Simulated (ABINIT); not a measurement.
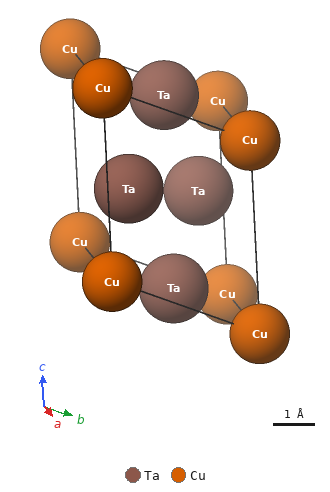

The structure as given in the input (spheres-only view of the cell of the calculation, set on other vectors, seen slightly off an axis). An atom can appear more than once, as a periodic image.

Positron calculation, with input and output: Ta$_{3}$Cu (part 1 of 2)

The run: positron calculation of Ta$_{3}$Cu (P1, 4 atoms in the cell). Method and program: Kohn-Sham DFT of a periodic cell, PBE, JTH PAW PBE v2.0, no spin polarisation (ABINIT 10.8.3).

The structure derives from a Materials Project entry.

### What the program printed
```
.Version 10.8.3 of ABINIT
 DATASET    1 : space group P1 (#  1); Bravais aP (primitive triclinic)
================================================================================
 Values of the parameters that define the memory need for DATASET  1.
     intxc =       0    ionmov =       0      iscf =      17    lmnmax =      18
     lnmax =       6     mgfft =      48  mpssoang =       3    mqgrid =    3001
     natom =       4  nloc_mem =       2    nspden =       1   nspinor =       1
    nsppol =       1      nsym =       1    n1xccc =       1    ntypat =       2
    occopt =       4   xclevel =       2
       mpw =        2910          nfft =       97200          nkpt =           8
 PAW method is used; the additional fine FFT grid is defined by:
   mgfftf=        64    nfftf =    230400
================================================================================
================================================================================

 DATASET    2 : space group P1 (#  1); Bravais aP (primitive triclinic)
================================================================================
 Values of the parameters that define the memory need for DATASET  2.
     intxc =       0    ionmov =       0      iscf =      17    lmnmax =      18
     lnmax =       6     mgfft =      48  mpssoang =       3    mqgrid =    3001
     natom =       4  nloc_mem =       2    nspden =       1   nspinor =       1
    nsppol =       1      nsym =       1    n1xccc =       1    ntypat =       2
    occopt =       2   xclevel =       2
       mpw =        1456          nfft =       97200          nkpt =           1
 PAW method is used; the additional fine FFT grid is defined by:
   mgfftf=        64    nfftf =    230400
================================================================================
================================================================================

--------------------------------------------------------------------------------
------------- Echo of variables that govern the present computation ------------
--------------------------------------------------------------------------------
 -outvars: echo values of preprocessed input variables --------
            acell      1.0000000000E+00  1.0000000000E+00  1.0000000000E+00 Bohr
              amu      1.80947900E+02  6.35460000E+01
          chkprim           0
      chksymtnons           0
             ecut      2.60000000E+01 Hartree
           getden1          0
           getden2          1
              ixc          11
           jdtset        1    2
           kptopt1          1
           kptopt2          0
         kptrlatt        2    0    0      0    2    0      0    0    3
          kptrlen1     1.88887418E+01
          kptrlen2     3.00000000E+01
            natom           4
            nband1         35
            nband2          1
           ndtset           2
            ngfft          45      48      45
          ngfftdg          60      64      60
             nkpt1          8
             nkpt2          1
            nline1          4
            nline2         10
           nnsclo1          0
           nnsclo2          2
            nstep          80
             nsym           1
           ntypat           2
           occopt1          4
           occopt2          2
        optforces1          2
        optforces2          0
        optstress1          1
        optstress2          0
        pawecutdg      4.80000000E+01 Hartree
         positron1          0
         positron2          1
           prtden1          1
           prtden2          0
        prtebands           0
           prteig           0
            prtwf           0
            rprim     -3.0525730092E+00  4.0815132567E+00  7.9510495656E+00
                       4.4516284584E+00 -3.6400311495E+00  8.4076322475E+00
                       2.9646915414E+00  3.5521496817E+00 -7.7405454891E+00
           shiftk1     0.00000000E+00  0.00000000E+00  0.00000000E+00
           shiftk2     5.00000000E-01  5.00000000E-01  5.00000000E-01
          spgroup           1
           toldfe1     0.00000000E+00 Hartree
           toldfe2     1.00000000E-07 Hartree
           tolsym      1.00000000E-06
           tolvrs1     1.00000000E-10
           tolvrs2     0.00000000E+00
           tsmear1     7.34986444E-03 Hartree
           tsmear2     1.00000000E-02 Hartree
            typat      1  1  1  2
           useylm           1
           xangst      2.7610800462E-01  2.1096445459E+00  2.3607139863E+00
                       2.1492653292E+00 -1.3089372788E-01  2.2420961080E+00
                       3.2714401509E-01  2.2719676707E-01  4.3230256352E+00
                       3.8513997872E+00 -2.2302411746E-02  3.1601348334E-01
            xcart      5.2176850990E-01  3.9866504149E+00  4.4611028958E+00
                       4.0615228441E+00 -2.4735329728E-01  4.2369475921E+00
                       6.1821259225E-01  4.2933966646E-01  8.1693344859E+00
                       7.2780907993E+00 -4.2145450146E-02  5.9717893561E-01
             xred      7.7232150000E-01  2.9145778000E-01  5.3357137000E-01
                       1.9860159000E-01  7.4112134000E-01  4.6162369000E-01
                       5.2670328000E-01  4.8892650000E-01  1.6694380000E-02
                       2.3736200000E-03  9.7849438000E-01  9.8811056000E-01
            znucl       73.00000   29.00000

================================================================================

 chkinp: Checking input parameters for consistency, jdtset=   1.

 chkinp: Checking input parameters for consistency, jdtset=   2.

================================================================================
== DATASET  1 ==================================================================

--- !DatasetInfo
iteration_state: {dtset: 1, }
dimensions: {natom: 4, nkpt: 8, mband: 35, nsppol: 1, nspinor: 1, nspden: 1, mpw: 2910, }
cutoff_energies: {ecut:  26.0, pawecutdg:  48.0, }
electrons: {nelect:   5.80000000E+01, charge:   0.00000000E+00, occopt:   4.00000000E+00, tsmear:   7.34986444E-03, }
meta: {optdriver: 0, ionmov: 0, optcell: 0, iscf: 17, paral_kgb: 0, }
...

 Exchange-correlation functional for the present dataset will be:
  GGA: Perdew-Burke-Ernzerhof functional - ixc=11
  J.P.Perdew, K.Burke, M.Ernzerhof, PRL 77, 3865 (1996)

 Real(R)+Recip(G) space primitive vectors, cartesian coordinates (Bohr,Bohr^-1):
 R(1)= -3.0525730  4.0815133  7.9510496  G(1)= -0.0036799  0.1293582  0.0579533
 R(2)=  4.4516285 -3.6400311  8.4076322  G(2)=  0.1303437  0.0001224  0.0499788
 R(3)=  2.9646915  3.5521497 -7.7405455  G(3)=  0.1377968  0.1330090 -0.0153745
 Unit cell volume ucvol=  4.5906677E+02 bohr^3
 Angles (23,13,12)=  1.34875953E+02  1.31197758E+02  6.64715210E+01 degrees

 Coarse grid specifications (used for wave-functions):

 getcut: wavevector=  0.0000  0.0000  0.0000  ngfft=  45  48  45
         ecut(hartree)=     26.000   => boxcut(ratio)=   2.03033

 Fine grid specifications (used for densities):

 getcut: wavevector=  0.0000  0.0000  0.0000  ngfft=  60  64  60
         ecut(hartree)=     48.000   => boxcut(ratio)=   2.01465

--- Pseudopotential description ------------------------------------------------
- pspini: atom type   1  psp file is ./Ta.GGA_PBE-JTH.xml
 Pseudopotential format is: paw10
 basis_size (lnmax)=  6 (lmn_size= 18), orbitals=   0   0   1   1   2   2
 Spheres core radius: rc_sph= 2.41973345
 Shapefunction is SIN type: shapef(r)=[sin(pi*r/rshp)/(pi*r/rshp)]**2
 Radius for shape functions =  2.11065461
 Compensation charge density is not taken into account in XC energy/potential

- pspini: atom type   2  psp file is ./Cu.GGA_PBE-JTH.xml
 Pseudopotential format is: paw10
 basis_size (lnmax)=  6 (lmn_size= 18), orbitals=   0   0   1   1   2   2
 Spheres core radius: rc_sph= 2.00090475
 Shapefunction is SIN type: shapef(r)=[sin(pi*r/rshp)/(pi*r/rshp)]**2
 Radius for shape functions =  1.80603571
 Compensation charge density is not taken into account in XC energy/potential

   1.55404607E+04                                ecore*ucvol(ha*bohr**3)
--------------------------------------------------------------------------------

================================================================================

--- !BeginCycle
iteration_state: {dtset: 1, }
solver: {iscf: 17, nstep: 80, nline: 4, wfoptalg: 10, }
tolerances: {tolvrs: 1.00E-10, }
...

     iter   Etot(hartree)      deltaE(h)  residm     nres2
 ETOT  1  -356.54725508474    -3.565E+02 3.407E+01 8.654E+01
 ETOT  2  -377.32667673366    -2.078E+01 2.665E-01 3.134E+03
 ETOT  3  -375.21462933397     2.112E+00 1.304E-01 3.559E+02
 ETOT  4  -375.06041854858     1.542E-01 3.653E-02 3.604E+02
 ETOT  5  -374.80506942072     2.553E-01 4.309E-02 6.291E+00
 ETOT  6  -374.81146847795    -6.399E-03 1.716E-02 1.630E+00
 ETOT  7  -374.81635702577    -4.889E-03 1.794E-03 1.599E+00
 ETOT  8  -374.81313556646     3.221E-03 1.363E-03 4.482E-01
 ETOT  9  -374.81236930318     7.663E-04 1.383E-03 1.460E-01
 ETOT 10  -374.81208960016     2.797E-04 8.776E-04 2.191E-02
 ETOT 11  -374.81213686932    -4.727E-05 8.996E-04 5.533E-02
 ETOT 12  -374.81211481243     2.206E-05 5.507E-04 1.952E-02
 ETOT 13  -374.81209198989     2.282E-05 1.050E-03 1.228E-03
 ETOT 14  -374.81209373164    -1.742E-06 1.242E-03 4.323E-04
 ETOT 15  -374.81209359113     1.405E-07 2.009E-03 3.767E-05
 ETOT 16  -374.81209364033    -4.921E-08 1.833E-03 5.034E-06
 ETOT 17  -374.81209364455    -4.216E-09 2.193E-03 1.858E-06
 ETOT 18  -374.81209364512    -5.713E-10 1.602E-03 1.809E-06
 ETOT 19  -374.81209364342     1.695E-09 1.468E-03 4.285E-08
 ETOT 20  -374.81209364402    -5.920E-10 8.997E-04 2.792E-08
 ETOT 21  -374.81209364395     6.293E-11 7.351E-04 6.052E-09
 ETOT 22  -374.81209364394     1.381E-11 3.948E-04 2.474E-09
 ETOT 23  -374.81209364395    -1.091E-11 3.152E-04 3.323E-10
 ETOT 24  -374.81209364396    -1.182E-11 1.536E-04 5.461E-11

 At SCF step   24       nres2   =  5.46E-11 < tolvrs=  1.00E-10 =>converged.

 Cartesian components of stress tensor (hartree/bohr^3)
  sigma(1 1)= -1.57339923E-04  sigma(3 2)=  3.64916002E-05
  sigma(2 2)= -3.05257914E-04  sigma(3 1)=  5.42247446E-04
  sigma(3 3)= -2.15738396E-04  sigma(2 1)= -1.25374381E-04

--- !ResultsGS
iteration_state: {dtset: 1, }
comment   : Summary of ground state results
lattice_vectors:
- [ -3.0525730,   4.0815133,   7.9510496, ]
- [  4.4516285,  -3.6400311,   8.4076322, ]
- [  2.9646915,   3.5521497,  -7.7405455, ]
lattice_lengths: [   9.44437,   10.18602,    9.01794, ]
lattice_angles: [134.876, 131.198,  66.472, ] # degrees, (23, 13, 12)
lattice_volume:   4.5906677E+02
convergence: {deltae: -1.182E-11, res2:  5.461E-11, residm:  1.536E-04, diffor: null, }
etotal    :  -3.74812094E+02
entropy   :   0.00000000E+00
fermie    :   8.35063158E-02
cartesian_stress_tensor: # hartree/bohr^3
- [ -1.57339923E-04,  -1.25374381E-04,   5.42247446E-04, ]
- [ -1.25374381E-04,  -3.05257914E-04,   3.64916002E-05, ]
- [  5.42247446E-04,   3.64916002E-05,  -2.15738396E-04, ]
pressure_GPa:   6.6524E+00
xred      :
- [  7.7232E-01,   2.9146E-01,   5.3357E-01, Ta]
- [  1.9860E-01,   7.4112E-01,   4.6162E-01, Ta]
- [  5.2670E-01,   4.8893E-01,   1.6694E-02, Ta]
- [  2.3736E-03,   9.7849E-01,   9.8811E-01, Cu]
cartesian_forces: # hartree/bohr
- [ -3.93789971E-02,  -3.03659548E-02,  -9.47241096E-03, ]
- [  2.35790415E-02,   6.23280681E-02,   1.65196925E-02, ]
- [  7.88816090E-03,  -3.52068031E-02,  -8.53568965E-03, ]
- [  7.91179470E-03,   3.24468980E-03,   1.48840807E-03, ]
force_length_stats: {min:   8.67985402E-03, max:   6.86560960E-02, mean:   4.12582301E-02, }
...

 Integrated electronic density in atomic spheres:
 ------------------------------------------------
 Atom  Sphere_radius  Integrated_density
    1        2.41973         10.69745240
    2        2.41973         10.65633105
    3        2.41973         10.62005164
    4        2.00090         17.35982253

================================================================================

 ----iterations are completed or convergence reached----

 Mean square residual over all n,k,spin=   59.932E-08; max=  15.357E-05
 reduced coordinates (array xred) for    4 atoms
       0.772321500000      0.291457780000      0.533571370000
       0.198601590000      0.741121340000      0.461623690000
       0.526703280000      0.488926500000      0.016694380000
       0.002373620000      0.978494380000      0.988110560000
 rms dE/dt=  1.4214E-01; max dE/dt=  2.3546E-01; dE/dt below (all hartree)
    1       0.078859245393      0.144223233633      0.151401480157
    2      -0.313953131504     -0.017165479909     -0.163319668614
    3       0.235455765419     -0.091689039314      0.035715088581
    4      -0.001114466661     -0.036108543463     -0.023348452310

 cartesian coordinates (angstrom) at end:
    1      0.27610800462123     2.10964454594772     2.36071398634829
    2      2.14926532920642    -0.13089372787513     2.24209610800072
    3      0.32714401509069     0.22719676707449     4.32302563523216
    4      3.85139978723518    -0.02230241174552     0.31601348334369

 cartesian forces (hartree/bohr) at end:
    1     -0.03937899711163    -0.03036595475194    -0.00947241096284
    2      0.02357904151658     0.06232806808811     0.01651969254257
    3      0.00788816089759    -0.03520680313329    -0.00853568965122
    4      0.00791179469746     0.00324468979712     0.00148840807149
 frms,max,avg= 2.6966218E-02 6.2328068E-02   7.967E-06  9.449E-06  2.187E-05 h/b
```

Timing: a run of the ABINIT calculation behind this (4 atoms in its input) needed 72 s on one thread of Arm Neoverse V1. Launch command: `abinit run.abi > log 2>&1`. The host was shared with other jobs, which can slow a run.
